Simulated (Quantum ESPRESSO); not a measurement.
# ZrS2 (P-3m1): modes at Γ and the response to a field, part 3 of 4

Aim: the zone-centre modes of ZrS2 (P-3m1).

Quantum ESPRESSO 7.5; DFT LDA, scalar-relativistic, plane waves, PseudoDojo norm-conserving pseudopotentials.

So far. Step 2 (A first look): A gap of 0.95 eV opens on this mesh, so the crystal is taken as an insulator; the start stands at -4.6 GPa. Step 5 (Ground state): The cell stands at -0.011 GPa, close enough for phonons. The relaxed cell has a = 3.593, c = 5.635 Å (conventional setting).

**6. Linear response at Γ**

At q = 0 one unit cell holds all displacements; symmetry groups them into irreducible representations that are solved one by one. The response to a field gives ε∞ and the Born charges, which polar modes need.

The input, ph.in:

```
phonons
&INPUTPH
  prefix = 'x'
  outdir = './tmp'
  fildyn = 'g.dyn'
  tr2_ph = 1.0d-18
  epsil  = .true.
/
0.000000000000 0.000000000000 0.000000000000
```

Launch:

```sh
$ OMP_NUM_THREADS=1 mpirun -n 4 ph.x -nk 4 -in ph.in > ph.out
```

Output:

```text
[banners, grids, parts of the stress and lines that vanish by symmetry left out]
[banner, memory and clock lines left out]
Program PHONON v.7.5

     ./tmp/x.save/

     IMPORTANT: XC functional enforced from input :
     Exchange-correlation= PW
                           (   1   4   0   0   0   0   0)
     Any further DFT definition will be discarded
     Please, verify this is what you really want

     G-vector sticks info

     Reading collected, re-writing distributed wavefunctions in ./tmp/

     Number and degeneracy of irreps per q-point
       N         xq(1)         xq(2)         xq(3)   N irreps
       1   0.000000000   0.000000000   0.000000000       6
        1   2   1   1   2   2

     Calculation of q =    0.0000000   0.0000000   0.0000000

     phonons

     bravais-lattice index     =            4
     lattice parameter (alat)  =       6.7900  a.u.
     unit-cell volume          =     425.1967 (a.u.)^3
     number of atoms/cell      =            3
     number of atomic types    =            2
     kinetic-energy cut-off    =      58.0000  Ry
     charge density cut-off    =     232.0000  Ry
     convergence threshold     =      1.0E-18
     beta                      =       0.7000
     number of iterations used =            4
     Exchange-correlation= PW
                           (   1   4   0   0   0   0   0)

     celldm(1)=    6.79004  celldm(2)=    0.00000  celldm(3)=    1.56835
     celldm(4)=    0.00000  celldm(5)=    0.00000  celldm(6)=    0.00000

     crystal axes: (cart. coord. in units of alat)
               a(1) = (  1.0000  0.0000  0.0000 )
               a(2) = ( -0.5000  0.8660  0.0000 )
               a(3) = (  0.0000  0.0000  1.5683 )

     reciprocal axes: (cart. coord. in units 2 pi/alat)
               b(1) = (  1.0000  0.5774 -0.0000 )
               b(2) = (  0.0000  1.1547  0.0000 )
               b(3) = (  0.0000 -0.0000  0.6376 )

     Atoms inside the unit cell:

     Cartesian axes

     site n.  atom      mass           positions (alat units)
        1  Zr     91.2240   tau(    1) = (    0.00000    0.00000    0.00000  )
        2  S      32.0600   tau(    2) = (    0.50000    0.28868    1.16402  )
        3  S      32.0600   tau(    3) = (   -0.00000    0.57735    0.40432  )

     Computing dynamical matrix for
                    q = (   0.0000000   0.0000000   0.0000000 )

     13 Sym.Ops. (with q -> -q+G )

     G cutoff =  270.9401  (  25467 G-vectors)     FFT grid: ( 36, 36, 54)
     number of k points=    43
                       cart. coord. in units 2pi/alat
        k(    1) = (   0.0000000   0.0000000   0.0000000), wk =   0.0061728
        k(    2) = (   0.0000000   0.0000000   0.1594037), wk =   0.0123457
        k(    3) = (   0.0000000   0.0000000  -0.3188074), wk =   0.0061728
        [... further k-points left out ...]

     PseudoPot. # 1 for Zr read from file:
     ./pseudo/Zr.upf
     Pseudo is Norm-conserving + core correction, Zval = 12.0
     Using radial grid of 1584 points,  6 beta functions with:
                l(1) =   0
                l(2) =   0
                l(3) =   1
                l(4) =   1
                l(5) =   2
                l(6) =   2

     PseudoPot. # 2 for S  read from file:
     ./pseudo/S.upf
     Pseudo is Norm-conserving + core correction, Zval =  6.0
     Using radial grid of 1132 points,  6 beta functions with:
                l(1) =   0
                l(2) =   0
                l(3) =   1
                l(4) =   1
                l(5) =   2
                l(6) =   2

     Mode symmetry, D_3d (-3m)  point group:

     Electric field:
     Dielectric constant
     Born effective charges as d Force / d E

     Atomic displacements:
     There are    6 irreducible representations

     Representation     1      1 modes -  To be done

     Representation     2      2 modes -  To be done

     Representation     3      1 modes -  To be done

     Representation     4      1 modes -  To be done

     Representation     5      2 modes -  To be done

     Representation     6      2 modes -  To be done

     Alpha used in Ewald sum =   2.2000

     Electric Fields Calculation

      iter #   1   av.it.:  10.1
      thresh= 1.000E-02 alpha_mix =  0.700 |ddv_scf|^2 =  7.395E-06

      iter #   2   av.it.:  15.5
      thresh= 2.719E-04 alpha_mix =  0.700 |ddv_scf|^2 =  1.878E-05

      iter #   3   av.it.:  12.5
      thresh= 4.333E-04 alpha_mix =  0.700 |ddv_scf|^2 =  2.199E-08

      iter #   4   av.it.:  16.6
      thresh= 1.483E-05 alpha_mix =  0.700 |ddv_scf|^2 =  5.660E-10

      iter #   5   av.it.:  16.4
      thresh= 2.379E-06 alpha_mix =  0.700 |ddv_scf|^2 =  1.397E-11

      iter #   6   av.it.:  16.6
      thresh= 3.738E-07 alpha_mix =  0.700 |ddv_scf|^2 =  9.662E-13

      iter #   7   av.it.:  15.4
      thresh= 9.830E-08 alpha_mix =  0.700 |ddv_scf|^2 =  3.342E-14

      iter #   8   av.it.:  15.7
      thresh= 1.828E-08 alpha_mix =  0.700 |ddv_scf|^2 =  3.198E-16

      iter #   9   av.it.:  17.1
      thresh= 1.788E-09 alpha_mix =  0.700 |ddv_scf|^2 =  4.921E-17

      iter #  10   av.it.:  16.4
      thresh= 7.015E-10 alpha_mix =  0.700 |ddv_scf|^2 =  6.285E-19

     End of electric fields calculation

          Dielectric constant in cartesian axis

          (      14.115070511      -0.000000000       0.000000000 )
          (      -0.000000000      14.115070511       0.000000000 )
          (       0.000000000      -0.000000000       7.693608013 )

          Effective charges (d Force / dE) in cartesian axis without acoustic sum rule applied (asr)

           atom    1  Zr    Mean Z*:        5.58139
      Ex  (        7.23583       -0.00000       -0.00000 )
      Ey  (        0.00000        7.23583        0.00000 )
      Ez  (        0.00000        0.00000        2.27252 )
           atom    2  S     Mean Z*:       -2.82130
      Ex  (       -3.66089        0.00000        0.00000 )
      Ey  (        0.00000       -3.66089       -0.00000 )
      Ez  (        0.00000        0.00000       -1.14212 )
           atom    3  S     Mean Z*:       -2.82130
      Ex  (       -3.66089        0.00000        0.00000 )
      Ey  (       -0.00000       -3.66089       -0.00000 )
      Ez  (        0.00000        0.00000       -1.14212 )

          Effective charges Sum: Mean:       -0.06121
             -0.08595       -0.00000        0.00000
              0.00000       -0.08595        0.00000
             -0.00000       -0.00000       -0.01172

          Effective charges (d Force / dE) in cartesian axis with asr applied:
           atom    1  Zr    Mean Z*:        5.60180
      E*x (        7.26448       -0.00000       -0.00000 )
      E*y (        0.00000        7.26448        0.00000 )
      E*z (        0.00000       -0.00000        2.27642 )
           atom    2  S     Mean Z*:       -2.80090
      E*x (       -3.63224        0.00000        0.00000 )
      E*y (        0.00000       -3.63224       -0.00000 )
      E*z (        0.00000        0.00000       -1.13821 )
           atom    3  S     Mean Z*:       -2.80090
      E*x (       -3.63224        0.00000        0.00000 )
      E*y (       -0.00000       -3.63224       -0.00000 )
      E*z (        0.00000        0.00000       -1.13821 )

     Representation #   1 mode #   1

     Self-consistent Calculation

      iter #   1   av.it.:   9.0
      thresh= 1.000E-02 alpha_mix =  0.700 |ddv_scf|^2 =  4.326E-05

      iter #   2   av.it.:  14.7
      thresh= 6.577E-04 alpha_mix =  0.700 |ddv_scf|^2 =  1.849E-04

      iter #   3   av.it.:  13.5
      thresh= 1.360E-03 alpha_mix =  0.700 |ddv_scf|^2 =  7.097E-07

      iter #   4   av.it.:  14.2
      thresh= 8.424E-05 alpha_mix =  0.700 |ddv_scf|^2 =  1.256E-09

[...]
End of self-consistent calculation

     Convergence has been achieved

     Representation #   2 modes #   2   3

     Self-consistent Calculation

[...]
End of self-consistent calculation

     Convergence has been achieved

     Representation #   3 mode #   4

     Self-consistent Calculation

[...]
End of self-consistent calculation

     Convergence has been achieved

     Representation #   4 mode #   5

     Self-consistent Calculation

[...]
End of self-consistent calculation

     Convergence has been achieved

     Representation #   5 modes #   6   7

     Self-consistent Calculation

[...]
End of self-consistent calculation

     Convergence has been achieved

     Representation #   6 modes #   8   9

     Self-consistent Calculation

[...]
iter #   2   av.it.:  16.2
      thresh= 1.236E-04 alpha_mix =  0.700 |ddv_scf|^2 =  2.086E-07

      iter #   3   av.it.:  16.2
      thresh= 4.568E-05 alpha_mix =  0.700 |ddv_scf|^2 =  1.286E-09

      iter #   4   av.it.:  16.2
      thresh= 3.587E-06 alpha_mix =  0.700 |ddv_scf|^2 =  4.284E-11

      iter #   5   av.it.:  16.1
      thresh= 6.545E-07 alpha_mix =  0.700 |ddv_scf|^2 =  5.971E-13

      iter #   6   av.it.:  16.4
      thresh= 7.727E-08 alpha_mix =  0.700 |ddv_scf|^2 =  2.044E-15

      iter #   7   av.it.:  16.5
      thresh= 4.521E-09 alpha_mix =  0.700 |ddv_scf|^2 =  1.981E-17

      iter #   8   av.it.:  16.5
      thresh= 4.450E-10 alpha_mix =  0.700 |ddv_scf|^2 =  5.754E-19

     End of self-consistent calculation

     Convergence has been achieved

     Number of q in the star =    1
     List of q in the star:
          1   0.000000000   0.000000000   0.000000000

          Dielectric constant in cartesian axis

          (      14.115070511      -0.000000000       0.000000000 )
          (      -0.000000000      14.115070511       0.000000000 )
          (       0.000000000      -0.000000000       7.693608013 )

          Effective charges (d Force / dE) in cartesian axis without acoustic sum rule applied (asr)

           atom    1  Zr    Mean Z*:        5.58139
      Ex  (        7.23583       -0.00000       -0.00000 )
      Ey  (        0.00000        7.23583        0.00000 )
      Ez  (        0.00000        0.00000        2.27252 )
           atom    2  S     Mean Z*:       -2.82130
      Ex  (       -3.66089        0.00000        0.00000 )
      Ey  (        0.00000       -3.66089       -0.00000 )
      Ez  (        0.00000        0.00000       -1.14212 )
           atom    3  S     Mean Z*:       -2.82130
      Ex  (       -3.66089        0.00000        0.00000 )
      Ey  (       -0.00000       -3.66089       -0.00000 )
      Ez  (        0.00000        0.00000       -1.14212 )

          Effective charges Sum: Mean:       -0.06121
             -0.08595       -0.00000        0.00000
              0.00000       -0.08595        0.00000
             -0.00000       -0.00000       -0.01172

          Effective charges (d Force / dE) in cartesian axis with asr applied:
           atom    1  Zr    Mean Z*:        5.60180
      E*x (        7.26448       -0.00000       -0.00000 )
      E*y (        0.00000        7.26448        0.00000 )
      E*z (        0.00000       -0.00000        2.27642 )
           atom    2  S     Mean Z*:       -2.80090
      E*x (       -3.63224        0.00000        0.00000 )
      E*y (        0.00000       -3.63224       -0.00000 )
      E*z (        0.00000        0.00000       -1.13821 )
           atom    3  S     Mean Z*:       -2.80090
      E*x (       -3.63224        0.00000        0.00000 )
      E*y (       -0.00000       -3.63224       -0.00000 )
      E*z (        0.00000        0.00000       -1.13821 )

     Diagonalizing the dynamical matrix

     q = (    0.000000000   0.000000000   0.000000000 )

 **************************************************************************
     freq (    1) =      -0.021821 [THz] =      -0.727854 [cm-1]
     freq (    2) =      -0.021821 [THz] =      -0.727854 [cm-1]
     freq (    3) =      -0.019913 [THz] =      -0.664237 [cm-1]
     freq (    4) =       4.925779 [THz] =     164.306294 [cm-1]
     freq (    5) =       4.925779 [THz] =     164.306294 [cm-1]
     freq (    6) =       7.665788 [THz] =     255.703157 [cm-1]
     freq (    7) =       7.665788 [THz] =     255.703157 [cm-1]
     freq (    8) =       9.655080 [THz] =     322.058789 [cm-1]
     freq (    9) =       9.794238 [THz] =     326.700607 [cm-1]
 **************************************************************************

     Mode symmetry, D_3d (-3m)  point group:

     freq (   1-   2) =         -0.7  [cm-1]   --> E_u  L_3'       I
     freq (   3-   3) =         -0.7  [cm-1]   --> A_2u L_2'       I
     freq (   4-   5) =        164.3  [cm-1]   --> E_u  L_3'       I
     freq (   6-   7) =        255.7  [cm-1]   --> E_g  L_3        R
     freq (   8-   8) =        322.1  [cm-1]   --> A_1g L_1        R
     freq (   9-   9) =        326.7  [cm-1]   --> A_2u L_2'       I
```

The job ended after 5.8 min (4 MPI ranks of Arm Neoverse V2, shared host).

This step gave:

| Quantity | Value |
| --- | --- |
| miss of the charge sum rule | 0.08595 e |
| largest acoustic frequency at the zone centre before the sum rule | -0.73 cm⁻¹ |
| highest optical zone-centre mode (no LO-TO term) | 326.7 cm⁻¹ |
| lowest optical zone-centre mode | 164.3 cm⁻¹ |
| mean high-frequency dielectric constant | 11.97 |
| largest Born charge in size (third of the trace) | 5.581 e |

Born charge (rows field, columns displacement), before the sum rule (e), principal values of the symmetric part by kind of site:

```csv
atom,atoms with these values,low,middle,high,mean
Zr1,1,2.27,7.24,7.24,5.58
S2,2,-3.66,-3.66,-1.14,-2.82
```

In full for S2:

```
-3.66  0.00  0.00
 0.00 -3.66  0.00
 0.00  0.00 -1.14
```

High-frequency dielectric tensor:

```
14.12  0.00  0.00
 0.00 14.12  0.00
 0.00  0.00  7.69
```

The acoustic modes at Γ come out as far as 0.7 cm⁻¹ from zero, where they should vanish, a small numerical error; the Born charges miss their sum rule by 0.086 e, too much: mesh or cutoff is short for the field response.

**7. Zone-centre analysis**

A rigid shift of the crystal must cost nothing, but grids and finite bases break this; the acoustic sum rule is imposed before the matrix is diagonalised again. With Born charges the intensities follow, and the static dielectric tensor.

The input, dynmat.in:

```
&INPUT
  fildyn = 'g.dyn'
  asr    = 'crystal'
  fileig = 'dynmat.eig'
  lperm  = .true.
/
```

Launch:

```sh
$ dynmat.x -in dynmat.in > dynmat.out
```

Output:

```text
[banner, memory and clock lines left out]
Program DYNMAT v.7.5

     Reading Dynamical Matrix from file g.dyn
     ...Force constants read
     ...epsilon and Z* read
     Acoustic Sum Rule: || Z*(ASR) - Z*(orig)|| =    7.050258E-02
     Acoustic Sum Rule: ||dyn(ASR) - dyn(orig)||=    9.458719E-06
     A direction for q was not specified:TO-LO splitting will be absent

     Polarizability (A^3 units)
     multiply by 0.214675 for Clausius-Mossotti correction
        65.758831   -0.000000    0.000000
        -0.000000   65.758831   -0.000000
         0.000000    0.000000   33.561683

     IR activities are in (D/A)^2/amu units

# mode   [cm-1]    [THz]      IR
    1     -0.00   -0.0000    0.0000
    2      0.00    0.0000    0.0000
    3      0.00    0.0000    0.0000
    4    164.30    4.9257   32.3348
    5    164.30    4.9257   32.3348
    6    255.70    7.6658    0.0000
    7    255.70    7.6658    0.0000
    8    322.06    9.6551    0.0000
    9    326.70    9.7942    3.1752

Electronic dielectric permittivity tensor (relative, adimensional)
        14.115071   -0.000000    0.000000
        -0.000000   14.115071   -0.000000
         0.000000    0.000000    7.693608

 ... with zone-center polar mode contributions
        54.659767    0.000000   -0.000000
         0.000000   54.659767    0.000000
        -0.000000    0.000000    8.700606

[end of the log left out, with the tail of the file of modes that dynmat.x writes under the same name]
```

Elapsed: 0.47 s, on 1 thread.

Numbers from this step:

```yaml
mean_static_dielectric_constant: 39.34
```

Unit eigenvectors of the mass-weighted matrix after the sum rule; no LO-TO term. Modes at Γ, with each element's share of the kinetic energy:

```csv
mode,frequency (cm⁻¹),symmetry,Zr %,S %
1,0.0,acoustic,59,41
2,0.0,acoustic,59,41
3,0.0,acoustic,59,41
4,164.3,Eu,41,59
5,164.3,Eu,41,59
6,255.7,Eg,0,100
7,255.7,Eg,0,100
8,322.1,A1g,0,100
9,326.7,A2u,41,59
```

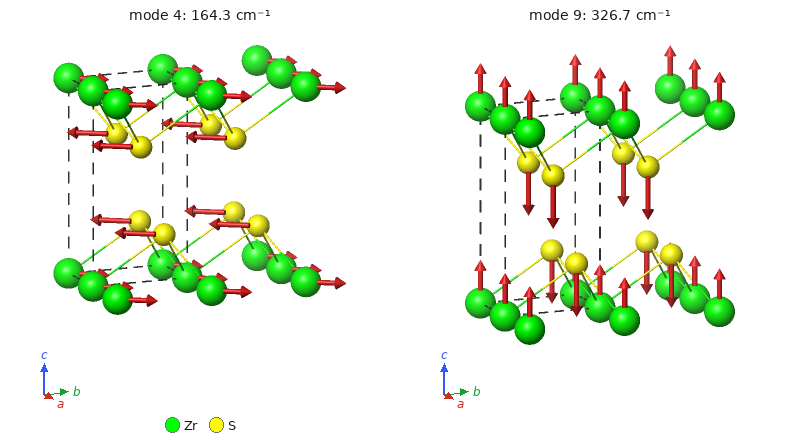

Displacement patterns of modes 4 and 9 at Γ; arrows are exaggerated. Bonds to atoms that aren't drawn are left out. 2×2×1 cells are drawn. Some periodic images of atoms are drawn too.

Degenerate modes summed, no LO-TO term. Lines of the infrared spectrum (strongest = 100):

```csv
position (cm⁻¹),lines merged,label,"IR intensity, relative"
164,2,Eu,100
256,2,Eg,0.0
322,1,A1g,0.0
327,1,A2u,4.9
```

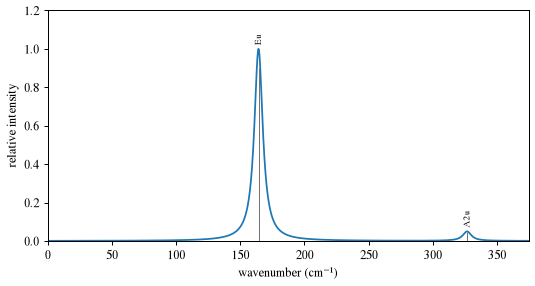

The infrared spectrum, broadened with Lorentzians of width 8 cm⁻¹; bars mark the lines.

Static dielectric tensor (ions relaxed, fixed cell):

```
54.66  0.00  0.00
 0.00 54.66  0.00
 0.00  0.00  8.70
```

The rule moves no optical mode by more than 0.1 cm⁻¹.

**8. Modes along a direction of q (1 0 0)**

A longitudinal polar mode sets up a macroscopic field that stiffens it; the term hangs on the direction from which q goes to zero.

The input, dynmat.in:

```
&INPUT
  fildyn = 'g.dyn'
  asr    = 'crystal'
  fileig = 'dynmat.eig'
  q(1)   = 1.0
  q(2)   = 0.0
  q(3)   = 0.0
/
```

Launch:

```sh
$ dynmat.x -in dynmat.in > dynmat.out
```

Output:

```text
[banner, memory and clock lines left out]
Program DYNMAT v.7.5

     Reading Dynamical Matrix from file g.dyn
     ...Force constants read
     ...epsilon and Z* read
     Acoustic Sum Rule: || Z*(ASR) - Z*(orig)|| =    7.050258E-02
     Acoustic Sum Rule: ||dyn(ASR) - dyn(orig)||=    9.458719E-06

     Polarizability (A^3 units)
     multiply by 0.214675 for Clausius-Mossotti correction
        65.758831   -0.000000    0.000000
        -0.000000   65.758831   -0.000000
         0.000000    0.000000   33.561683

     IR activities are in (D/A)^2/amu units

# mode   [cm-1]    [THz]      IR
    1     -0.00   -0.0000    0.0000
    2     -0.00   -0.0000    0.0000
    3      0.00    0.0000    0.0000
    4    164.30    4.9257   32.3348
    5    255.70    7.6658    0.0000
    6    255.70    7.6658    0.0000
    7    322.06    9.6551    0.0000
    8    323.33    9.6931   32.3348
    9    326.70    9.7942    3.1752

[end of the log left out, with the tail of the file of modes that dynmat.x writes under the same name]
```

Wall time 0.47 s (1 thread).

Numbers from this step:

```yaml
highest_mode_moved_by_the_lo_to_term: 323.3 cm⁻¹
```

Zone-centre frequencies as printed; negative means imaginary. Modes:

```csv
mode,frequency (cm⁻¹)
1,0
2,0
3,0
4,164.3
5,255.7
6,255.7
7,322.1
8,323.3
9,326.7
```

The field moves one mode, from 164 to 323 cm⁻¹; the others stay.

(Part 3 of 4 ends here.)

[Host names and launcher messages were left out of these logs when they were recorded.]

[Logs are printed without paths, hosts, clocks, repeated set-up lines and the standing remarks that a program may print on its own settings, such as how far it seeks lower states.]

[Hosts, paths, dates, database ids (printed as entryN), source tags and the programs' standing remarks are cut or masked in the printed files.]
